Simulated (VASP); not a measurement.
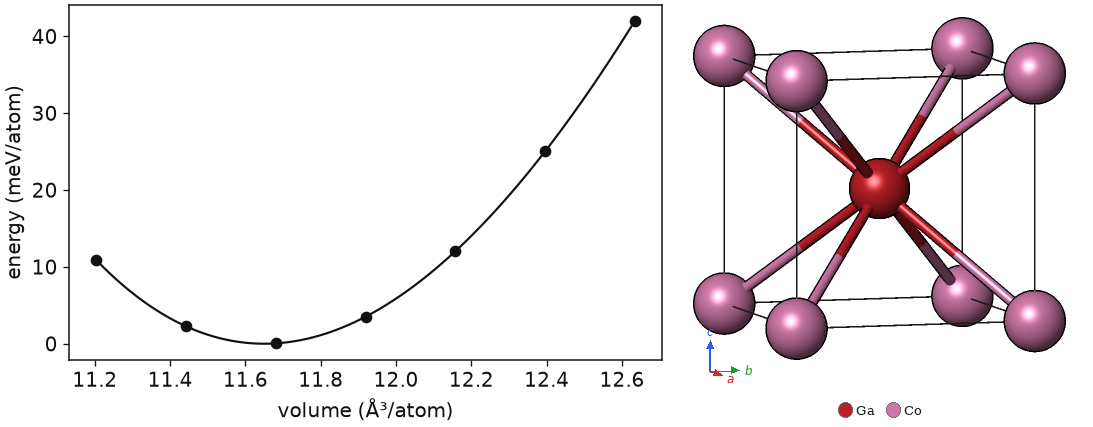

Figure. Energy against volume for GaCo, space group Pm-3m (No. 221). The conventional cell is drawn beside the plot.

A third-order Birch–Murnaghan fit gives V0 = 11.65 Å³/atom, B0 = 189 GPa and B′ = 4.8. The energy is 10.89 meV/atom at volume 11.20 Å³/atom and 42.02 meV/atom at 12.63 Å³/atom; the lowest computed point is at volume 11.68 Å³/atom (0.05 meV/atom), in a single well.

How it was computed, with VASP 6.6.1: plane-wave DFT, collinear spins; energies at scaled volumes of the given cell, shape and fractions fixed, counted from the fit's minimum, third-order Birch-Murnaghan fit. Level: optB86b-vdW, collinear spin.

- k mesh: 9×9×9
- occupations: Gaussian
- smearing width: 0.05 eV
- potentials: VASP PAW PBE potentials, recommended
- wave cutoff: 520 eV

Cell as given: a = 2.878 Å, b = 2.878 Å, c = 2.878 Å, α = 90.00°, β = 90.00°, γ = 90.00°; 2 atoms.

Timing: the optB86b-vdW equation of state behind this (2 atoms in its input) took 3.5 min of wall time on one MPI rank of AMD EPYC 9R45 (Zen 5). The host was shared, so the time is rough.
